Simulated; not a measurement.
# The crystal structure of HgI₂

HgI₂ (space group Cmc2₁, No. 36), with a = 4.680 Å, b = 7.329 Å and c = 13.462 Å. The picture shows the structure after relaxing cell and atoms with PBEsol.

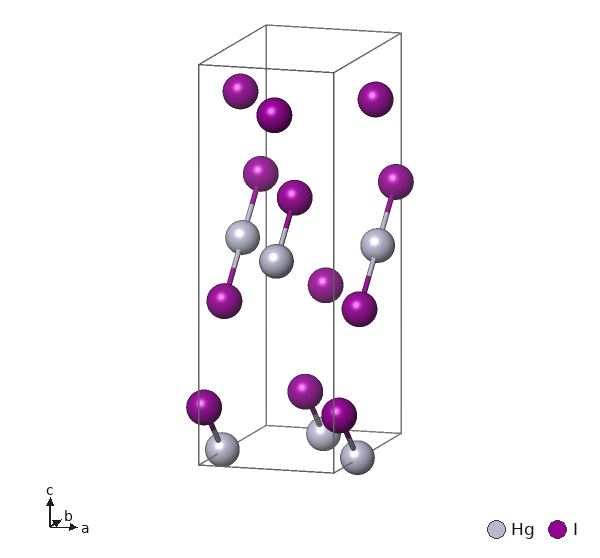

An atom on a face belongs half to this cell, one on an edge a quarter and one at a corner an eighth, since the neighbouring cells share it. That gives:

| element | place | drawn | share of each | atoms |
| --- | --- | --- | --- | --- |
| Hg | on a face | 4 | 1/2 | 2 |
| Hg | inside | 2 | 1 | 2 |
| I | on a face | 8 | 1/2 | 4 |
| I | inside | 4 | 1 | 4 |

So the cell holds 4 Hg and 8 I, which is four formula units of HgI₂.

Its volume is 461.81 Å³ and the atoms in it weigh 1817.60 u, so the density is 1817.60 × 1.6605 / 461.81 = 6.54 g/cm³.

Run time: 14 min on 4 threads of Arm Neoverse V1, shared host (cell relaxation, PBEsol, spin-orbit, HgI2, 6 atoms, k-mesh 6×6×2, cutoff 420 eV).
